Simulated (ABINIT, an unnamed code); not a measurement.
# Zr (Zirconium): vibrational entropy S against temperature, fitted and tested on a withheld row

System: Zr (Zirconium), 2 Zr in the cell, space group P6_3/mmc. Cell as run: a = 3.231, b = 3.231, c = 5.182 Å, angles 90.0, 90.0, 120.0°, 2 atoms.

Method: DFT PBE, scalar-relativistic, plane waves, PseudoDojo norm-conserving pseudopotentials (ABINIT 10.8.3). Settings shared by all rows: cutoff 29 Ha, 15×15×8 k-mesh, nonlocal form Legendre, Gaussian occupations, smearing width 0.01 Ha, 3×3×2 q-mesh, DOS mesh 16×16×9. The base run prints -0.46 GPa, mostly the error of a finite basis; the relaxation, with a smoothed and higher cutoff, had brought the cell to rest. These are harmonic frequencies at zero temperature: anharmonic shifts and linewidths and thermal expansion are left out. Electron-phonon sums were run after this but are left out, since no second program bore their λ out within 30 %; a λ that a log prints is not taken as a result. The cutoff lies under the value recommended for these files.

Harmonic thermodynamic functions per atom, summed over the density of states scaled to three modes an atom; melting is ignored.

Computed values, one withheld:

```
temperature (K)  vibrational entropy S (J/mol-atom/K)
              0                                  0.00
             50                                  5.14
            100                                 15.64
            200                                 30.61
            300                                 40.26
            400                                 47.26
            500                                 52.75
            600                                     ?
            700                                 61.08
            800                                 64.39
            900                                 67.32
           1000                                 69.94
```

Fit the rows given and predict the vibrational entropy S at temperature = 600 K.

**Law.** At high temperature the harmonic entropy is S = 3R [ln(T/θ₀) + 1] + b/T², with kθ₀ the geometric mean of ħω, so S − 3R ln T is a straight line in 1/T² (3R = 24.943 J/(mol K), T in K). Only rows from 300 K up are used. In symbols, S − 3R ln T = c0 + c1 (10⁴/T²), with vibrational entropy S in J/mol-atom/K.

**Fit.** Least squares on 7 rows: the means are 0.0388556 for 10⁴/T² and -102.265 for S − 3R ln T; the sums about the means are Sxx = 0.00819644 and Sxy = 0.028376. So c1 = Sxy/Sxx = 3.462 and c0 = -102.265 − c1 × 0.0388556 = -102.399.

```
temperature (K)    10⁴/T²  S − 3R ln T  computed     fit  computed − fit
            300   0.11111    -102.0117     40.26  40.257           0.003
            400    0.0625    -102.1875     47.26  47.265          -0.005
            500      0.04    -102.2635     52.75  52.753          -0.003
            700  0.020408    -102.3262     61.08  61.078           0.002
            800  0.015625    -102.3469     64.39  64.392          -0.002
            900  0.012346    -102.3549     67.32  67.319           0.001
           1000      0.01    -102.3629     69.94  69.939           0.001
```

The intercept is 3R (1 − ln θ₀), so θ₀ = exp(1 − c0/3R) = 165 K, or 115 cm⁻¹.

**Prediction.** At temperature = 600 K, 10⁴/T² = 0.027778, the fit gives S − 3R ln T = -102.3028, so the law predicts 57.258 J/mol-atom/K. The computed value is 57.26 J/mol-atom/K, within one unit of its last digit of the prediction. The row lies between fitted rows, so this is an interpolation.

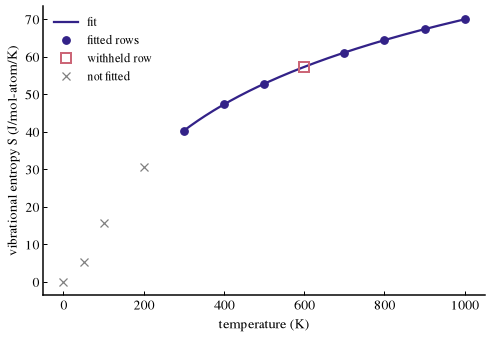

The rows, the fitted law and the withheld row.

Wall times in the study that this comes from, which may hold more runs than are used here (ABINIT, PBE, Zr, 2 atoms, k-mesh 15×15×8, cutoff 29 Ha), on shared hosts:

| run | q-mesh | hardware | wall time |
| --- | --- | --- | --- |
| single point | – | 16 MPI ranks of Arm Neoverse V1 | 16 s |
| phonons by linear response | 3×3×2 | 16 MPI ranks of Arm Neoverse V1 | 30 min |
| phonon density of states | 3×3×2 | 1 thread of Arm Neoverse V1 | 0.59 s |

Each time is that of one step. Some steps read the files of earlier runs, which need not all be listed here.

[Host names and launcher messages were left out of these logs when they were recorded.]

[Logs are printed without paths, hosts, clocks, repeated set-up lines and the standing remarks that a program may print on its own settings, such as how far it seeks lower states.]

[Hosts, paths, dates, database ids (printed as entryN), source tags and the programs' standing remarks are cut or masked in the printed files.]
